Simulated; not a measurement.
# AlBH (doublet): inputs that go wrong at distance B1–H3 = 1.637 Å

2 inputs are run for AlBH (doublet) as typed; the log has to tell whether the result can be used and what must change.

Method: the settings change from run to run; program: unnamed code, Gaussian basis.

**1. The geometry**

The geometry derives from a PBE0/def2-TZVP stationary point (not a proven minimum). One bond is set to the value named and the two fragments are kept rigid.

3 atoms, charge 0, spin multiplicity 2.

Atoms are counted from 1 here; the program's logs count them from 0.

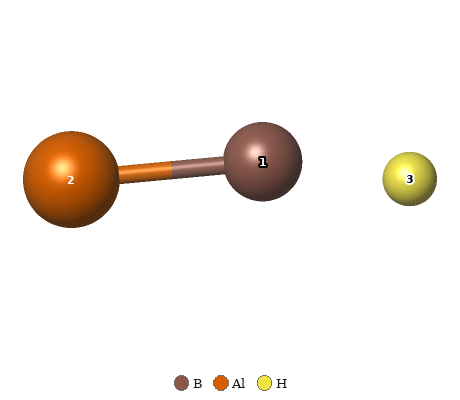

The geometry (boron brown, aluminium orange, hydrogen yellow); atoms are numbered from 1 in the order of the file.

**2. Input 1**

Contents of in.yaml:

```yaml
crystal:
  periodic: [false, false, false]
  atoms:
    - {symbol: B, position_ang: [0.000000, -0.118670, 0.169871]}
    - {symbol: Al, position_ang: [0.000000, -0.060039, -1.949504]}
    - {symbol: H, position_ang: [0.000000, 0.178709, 1.779633]}
basis:
  gaussian: {orbitals: cc-pVDZ}
magnetization: {spin_polarized: false, initial_magnetization: 1}
correlation: {method: sc_nevpt2, electrons: outside_noble_gas, active_space: {window: {electrons: 5, orbitals: 3}, states: [{multiplicity: 2, weights: [1, 1]}]}}
output: {forces: true}
```

Started as:

```sh
> dft run in.yaml --threads 1 --pin off --events-out ev --progress --plain --max-ram 2393MiB
```

Output:

```text
Functional definition: HF
  name "HF"
  cite "Fock, Z. Phys. 61, 126 (1930) doi:10.1007/BF01340294"
  parent pbe
  exchange = exact_x
  correlation = 0
660 factors; integrals over basis functions are off by at most 1.7e-7 eV
mean field evaluation 1: about -7264.8654 eV, gradient 8.5e0 eV
mean field evaluation 2: about -7264.8749 eV, gradient 8.6e0 eV
mean field evaluation 4: about -7265.7751 eV, gradient 1.5e0 eV
mean field evaluation 8: about -7265.8267 eV, gradient 1.8e-1 eV
mean field evaluation 16: about -7265.8290 eV, gradient 1.2e-1 eV
mean field evaluation 32: about -7265.8386 eV, gradient 2.8e-3 eV
mean field evaluation 64: about -7261.2665 eV, gradient 5.5e0 eV
mean field evaluation 96: about -7265.8295 eV, gradient 7.4e-1 eV
mean field evaluation 128: about -7265.8283 eV, gradient 1.1e-2 eV
mean field evaluation 160: about -7265.8283 eV, gradient 5.5e-6 eV
mean field -7265.83862148 eV, -267.0146443772 hartree, gradient 1.1e-9 eV, S^2 0.750000; 9 other end points of the search recorded, 0 dependent functions left out
reference -7265.83862148 eV, -267.0146443772 hartree; 10, 9 occupied and 27, 28 virtual orbitals, 660 factors
state -7265.60426243 eV, -267.0060318408 hartree
state -7263.65491105 eV, -266.9343944990 hartree
state -7265.60426243 eV, -267.0060318408 hartree; corrected -7268.48755102 eV, -267.1119907423 hartree
state -7263.65491105 eV, -266.9343944990 hartree; corrected -7267.11995778 eV, -267.0617326176 hartree
WARN: 1 active orbitals are nearly empty or full. The corrections depend on them more than the energy does, and are more stable in an active space without them
the calculation of the forces begins
Error: an active orbital is full or empty, and SC-NEVPT2 has no forces then: leave it out of the active space
```

Run time: 2.8 s. Hardware: 1 thread of Arm Neoverse N1, shared host.

Diagnosis: The run stopped with an error. It says: «an active orbital is full or empty, and SC-NEVPT2 has no forces then: leave it out of the active space». Cure: drop the forces, or choose an active space whose orbitals are all partly filled.

**3. Input 2**

Contents of in.yaml:

```yaml
crystal:
  periodic: [false, false, false]
  atoms:
    - {symbol: B, position_ang: [0.000000, -0.118670, 0.169871]}
    - {symbol: Al, position_ang: [0.000000, -0.060039, -1.949504]}
    - {symbol: H, position_ang: [0.000000, 0.178709, 1.779633]}
basis:
  gaussian: {orbitals: 6-31G}
magnetization: {spin_polarized: true, initial_magnetization: 5}
hamiltonian: {xc: hf}
scf: {lower_state_search: light}
output: {forces: true, orbitals: {seedname: orbitals}}
```

The command is unchanged.

Output, shortened:

```text
Functional definition: HF
  name "HF"
  cite "Fock, Z. Phys. 61, 126 (1930) doi:10.1007/BF01340294"
  parent pbe
[...]
296 factors; integrals over basis functions are off by at most 3.0e-4 eV
[...]
mean field -7260.37081315 eV, -266.8137061273 hartree, gradient 7.9e-6 eV, S^2 8.753251; 4 other end points of the search recorded, 0 dependent functions left out
[...]
reference -7260.37081315 eV, -266.8137061273 hartree; 12, 7 occupied and 12, 17 virtual orbitals, 296 factors
Total energy: -7260.37081315 eV, -266.8137061273 hartree
Atom 0 at     0.000000    -0.118670     0.169871 Å, force    -0.000000    -2.259048    -2.021772 eV/Å
Atom 1 at     0.000000    -0.060039    -1.949504 Å, force     0.000000     0.859439     0.710654 eV/Å
Atom 2 at     0.000000     0.178709     1.779633 Å, force     0.000000     1.399609     1.311118 eV/Å
Dipole moment:    -0.000000     0.082601    -0.012515 e Å
```

Wall time 0.57 s (1 thread of Arm Neoverse N1, shared host).

What is wrong: The run converged, which proves nothing about the input. Far too many unpaired electrons are asked for. Its energy belongs to the state of multiplicity 6, not to the doublet that was meant. Fix: set initial_magnetization to that of the wanted state.

**4. Summary**

```csv
input,level,ended,cause,time
1,"NEVPT2(5,3)/cc-pVDZ",stopped by an error,"an active orbital is full or empty, and SC-NEVPT2 has no forces then: leave it out of the active space",2.8 s
2,HF/6-31G,converged,far too many unpaired electrons are asked for,0.57 s
```

1 stopped by an error, 1 converged. The input that converges on a wrong geometry or spin is the dangerous one: no error points at it, so geometry and ⟨S²⟩ have to be checked.
